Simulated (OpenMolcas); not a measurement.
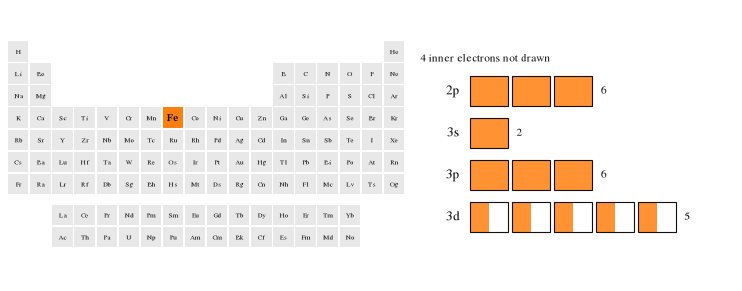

Left, the place of iron in the periodic table; right, the outer shells of the leading configuration of the lowest level: a box for each of the 2l + 1 orbitals, shaded by the share of the shell that is filled, with the electron count at the right.

# Fe³⁺: multiconfigurational calculation (part 1 of 2)

Fe³⁺, among 6 point charges of −1.3 e at 1.97 Å, trigonal antiprism (D3d), axial distortion 0.95, whose field is part of the energies. Computed at this level: state-averaged CASSCF, active space 5 electrons in the shell 3d, basis ANO-RCC-VTZP, DKH2 scalar Hamiltonian, spin-orbit coupling by RASSI with atomic mean-field integrals (OpenMolcas).

### Output (extracts)
```
--- SEWARD ---
Basis set label: FE.ANO-RCC...6S5P3D2F1G.

      Electronic valence basis set:
      ------------------
      Associated Effective Charge  26.000000 au
      Associated Actual Charge     26.000000 au
      Nuclear Model: Point charge

      Shell  nPrim  nBasis  Cartesian Spherical Contaminant
         s      21       6        X
         p      15       5        X
         d      10       3                 X
         f       6       2                 X
         g       4       1                 X
                  Relativistic Douglas-Kroll-Hess integrals:
                    - DKH order of Hamiltonian: 2
                    - DKH order of Properties : 0
                  Atomic mean-field integrals
--- RASSCF ---
Wave function specifications:
      -----------------------------

      Number of closed shell electrons          18
      Number of electrons in active shells       5
      Max number of holes in RAS1 space          0
      Max nr of electrons in RAS3 space          0
      Number of inactive orbitals                9
      Number of active orbitals                  5
      Number of secondary orbitals              45
      Spin quantum number                      2.5
      State symmetry                             1
Orbital specifications:
      -----------------------

      Symmetry species                           1   2
                                                ag  au
      Frozen orbitals                            0   0
      Inactive orbitals                          3   6
      Active orbitals                            5   0
      RAS1 orbitals                              0   0
      RAS2 orbitals                              5   0
      RAS3 orbitals                              0   0
      Secondary orbitals                        22  23
      Deleted orbitals                           0   0
      Number of basis functions                 30  29
      Number of CSFs                             1
      Number of root(s) required                 1
      Iter CI   SX   CI       RASSCF       Energy    max ROT     max BLB   max BLB  Level Ln srch  Step   QN
          iter iter root      energy       change     param      element    value   shift minimum  type update
 Nr of preliminary CI iterations:   1
      Total energies have been shifted. Add                -1000.00 au
        1   1   10    1  -275.48197687    0.00E+00   1.72E-01*   6  12 2 -3.86E-01*  0.21   0.00    SX    NO
        2   1   10    1  -275.74096849   -2.59E-01* -3.12E-02    5  11 2  2.50E-01*  0.58   0.00    SX    NO
        3   1   10    1  -275.76951939   -2.86E-02* -1.52E-02    6  12 2 -5.81E-02*  0.45   0.00    SX    NO
        4   1    8    1  -275.77239442   -2.88E-03* -3.98E-03    5  11 2  2.96E-02*  0.50   0.00    SX    NO
        5   1    8    1  -275.77281276   -4.18E-04* -1.29E-03    6  12 2 -9.29E-03*  0.48   0.73    QN   YES
        6   1    7    1  -275.77287933   -6.66E-05*  7.87E-05    5  11 2  2.87E-04*  0.49   1.01    QN   YES
        7   1    5    1  -275.77287945   -1.11E-07*  4.09E-05    5  11 2  9.41E-05   0.49   1.36    QN   YES
        8   1    4    1  -275.77287946   -9.45E-09  -4.33E-06    6  12 2 -4.17E-06   0.49   1.01    QN   YES
      Convergence after  8 iterations
        9   1    4    1  -275.77287946   -4.87E-11  -4.33E-06    6  12 2 -1.86E-06   0.49   1.01    QN   YES
      Natural orbitals and occupation numbers for root  1
      sym 1:   1.000000   1.000000   1.000000   1.000000   1.000000
::    RASSCF root number  1 Total energy:  -1275.77287946
--- RASSCF ---
Wave function specifications:
      -----------------------------

      Number of closed shell electrons          18
      Number of electrons in active shells       5
      Max number of holes in RAS1 space          0
      Max nr of electrons in RAS3 space          0
      Number of inactive orbitals                9
      Number of active orbitals                  5
      Number of secondary orbitals              45
      Spin quantum number                      1.5
      State symmetry                             1
Orbital specifications:
      -----------------------

      Symmetry species                           1   2
                                                ag  au
      Frozen orbitals                            0   0
      Inactive orbitals                          3   6
      Active orbitals                            5   0
      RAS1 orbitals                              0   0
      RAS2 orbitals                              5   0
      RAS3 orbitals                              0   0
      Secondary orbitals                        22  23
      Deleted orbitals                           0   0
      Number of basis functions                 30  29
      Number of CSFs                            24
      Number of root(s) required                24
      Iter CI   SX   CI       RASSCF       Energy    max ROT     max BLB   max BLB  Level Ln srch  Step   QN
          iter iter root      energy       change     param      element    value   shift minimum  type update
 Nr of preliminary CI iterations:   1
      Total energies have been shifted. Add                -1000.00 au
        1   1    9    0  -275.55668701    0.00E+00   1.13E-02    6  14 1 -2.20E-02*  0.48   0.00    SX    NO
        2   1    8    0  -275.55790244   -1.22E-03*  1.51E-03    4  11 2 -1.81E-02*  0.46   0.00    SX    NO
        3   1    7    0  -275.55801681   -1.14E-04*  1.12E-03    6  14 1 -2.39E-03*  0.47   0.00    SX    NO
        4   1    6    0  -275.55803045   -1.36E-05*  2.09E-04    6  12 2 -2.16E-03*  0.47   0.00    SX    NO
        5   1    7    0  -275.55803230   -1.84E-06* -1.02E-04    4  11 2  5.32E-04*  0.47   0.74    QN   YES
        6   1    5    0  -275.55803261   -3.12E-07*  1.35E-05    6  12 2 -4.18E-05   0.47   1.03    QN   YES
        7   1    5    0  -275.55803261   -3.25E-09  -5.76E-06    6  12 2 -1.37E-05   0.47   1.26    QN   YES
      Convergence after  7 iterations
        8   1    5    0  -275.55803261   -1.84E-10  -5.76E-06    6   9 1  1.02E-06   0.47   1.26    QN   YES
      Natural orbitals and occupation numbers for root  1
      sym 1:   0.724495   1.275506   1.000000   0.724494   1.275505
      Natural orbitals and occupation numbers for root  2
      sym 1:   1.150645   0.849355   1.382875   0.593727   1.023398
      Natural orbitals and occupation numbers for root  3
      sym 1:   1.158259   0.602170   1.386267   0.842066   1.011237
::    RASSCF root number  1 Total energy:  -1275.60642564
::    RASSCF root number  2 Total energy:  -1275.60607146
::    RASSCF root number  3 Total energy:  -1275.60607146
::    RASSCF root number  4 Total energy:  -1275.60438551
::    RASSCF root number  5 Total energy:  -1275.60392947
::    RASSCF root number  6 Total energy:  -1275.60392947
::    RASSCF root number  7 Total energy:  -1275.60330798
::    RASSCF root number  8 Total energy:  -1275.60330798
::    RASSCF root number  9 Total energy:  -1275.60286443
::    RASSCF root number 10 Total energy:  -1275.57492156
::    RASSCF root number 11 Total energy:  -1275.57492156
::    RASSCF root number 12 Total energy:  -1275.57465275
::    RASSCF root number 13 Total energy:  -1275.56339404
::    RASSCF root number 14 Total energy:  -1275.56301286
::    RASSCF root number 15 Total energy:  -1275.56301285
::    RASSCF root number 16 Total energy:  -1275.56123822
::    RASSCF root number 17 Total energy:  -1275.56123822
::    RASSCF root number 18 Total energy:  -1275.48939556
::    RASSCF root number 19 Total energy:  -1275.48939556
::    RASSCF root number 20 Total energy:  -1275.48902930
::    RASSCF root number 21 Total energy:  -1275.48708825
::    RASSCF root number 22 Total energy:  -1275.48708825
::    RASSCF root number 23 Total energy:  -1275.48707504
::    RASSCF root number 24 Total energy:  -1275.48702527
--- RASSCF ---
Wave function specifications:
      -----------------------------

      Number of closed shell electrons          18
      Number of electrons in active shells       5
      Max number of holes in RAS1 space          0
      Max nr of electrons in RAS3 space          0
      Number of inactive orbitals                9
      Number of active orbitals                  5
      Number of secondary orbitals              45
      Spin quantum number                      0.5
      State symmetry                             1
Orbital specifications:
      -----------------------

      Symmetry species                           1   2
                                                ag  au
      Frozen orbitals                            0   0
      Inactive orbitals                          3   6
      Active orbitals                            5   0
      RAS1 orbitals                              0   0
      RAS2 orbitals                              5   0
      RAS3 orbitals                              0   0
      Secondary orbitals                        22  23
      Deleted orbitals                           0   0
      Number of basis functions                 30  29
      Number of CSFs                            75
      Number of root(s) required                75
      Iter CI   SX   CI       RASSCF       Energy    max ROT     max BLB   max BLB  Level Ln srch  Step   QN
          iter iter root      energy       change     param      element    value   shift minimum  type update
 Nr of preliminary CI iterations:   1
      Total energies have been shifted. Add                -1000.00 au
        1   1    8    0  -275.42993136    0.00E+00   6.91E-03    6  14 1 -1.32E-02*  0.46   0.00    SX    NO
        2   1    8    0  -275.43036654   -4.35E-04*  9.62E-04    4  11 2 -1.09E-02*  0.45   0.00    SX    NO
        3   1    7    0  -275.43040924   -4.27E-05*  7.36E-04    5  10 2  1.61E-03*  0.46   0.00    SX    NO
        4   1    6    0  -275.43041461   -5.37E-06*  1.36E-04    6  12 2 -1.37E-03*  0.45   0.00    SX    NO
        5   1    7    0  -275.43041538   -7.73E-07* -6.97E-05    5  10 2  3.69E-04*  0.45   0.73    QN   YES
        6   1    5    0  -275.43041552   -1.41E-07*  1.03E-05    6  12 2 -2.53E-05   0.45   1.03    QN   YES
        7   1    5    0  -275.43041552   -1.27E-09   5.59E-06    6  12 2 -8.45E-06   0.45   1.30    QN   YES
      Convergence after  7 iterations
        8   1    5    0  -275.43041552   -9.57E-11   5.59E-06    6   9 1  9.74E-07   0.45   1.30    QN   YES
      Natural orbitals and occupation numbers for root  1
      sym 1:   0.624110   0.642026   1.347167   1.016817   1.369881
      Natural orbitals and occupation numbers for root  2
      sym 1:   1.368122   0.648910   1.349228   0.617813   1.015926
      Natural orbitals and occupation numbers for root  3
      sym 1:   0.653160   0.653160   1.009205   1.342237   1.342238
::    RASSCF root number  1 Total energy:  -1275.53484813
::    RASSCF root number  2 Total energy:  -1275.53484813
::    RASSCF root number  3 Total energy:  -1275.53471467
::    RASSCF root number  4 Total energy:  -1275.53378617
::    RASSCF root number  5 Total energy:  -1275.53303580
::    RASSCF root number  6 Total energy:  -1275.53303580
::    RASSCF root number  7 Total energy:  -1275.53289145
::    RASSCF root number  8 Total energy:  -1275.53282424
::    RASSCF root number  9 Total energy:  -1275.53252046
::    RASSCF root number 10 Total energy:  -1275.53252046
::    RASSCF root number 11 Total energy:  -1275.53213259
::    RASSCF root number 12 Total energy:  -1275.53213259
::    RASSCF root number 13 Total energy:  -1275.53120067
::    RASSCF root number 14 Total energy:  -1275.50611601
::    RASSCF root number 15 Total energy:  -1275.50611600
::    RASSCF root number 16 Total energy:  -1275.50581645
::    RASSCF root number 17 Total energy:  -1275.50055559
::    RASSCF root number 18 Total energy:  -1275.50055559
::    RASSCF root number 19 Total energy:  -1275.49426536
::    RASSCF root number 20 Total energy:  -1275.49408412
::    RASSCF root number 21 Total energy:  -1275.49408412
::    RASSCF root number 22 Total energy:  -1275.49271630
::    RASSCF root number 23 Total energy:  -1275.48948728
::    RASSCF root number 24 Total energy:  -1275.48948728
::    RASSCF root number 25 Total energy:  -1275.48942331
::    RASSCF root number 26 Total energy:  -1275.47859825
::    RASSCF root number 27 Total energy:  -1275.47859825
::    RASSCF root number 28 Total energy:  -1275.47790128
::    RASSCF root number 29 Total energy:  -1275.47658581
::    RASSCF root number 30 Total energy:  -1275.47658581
```

(Continued in part 2.) Outcome of the run: converged.

Run time: the OpenMolcas run behind this took 27 s on one thread (processor not recorded).
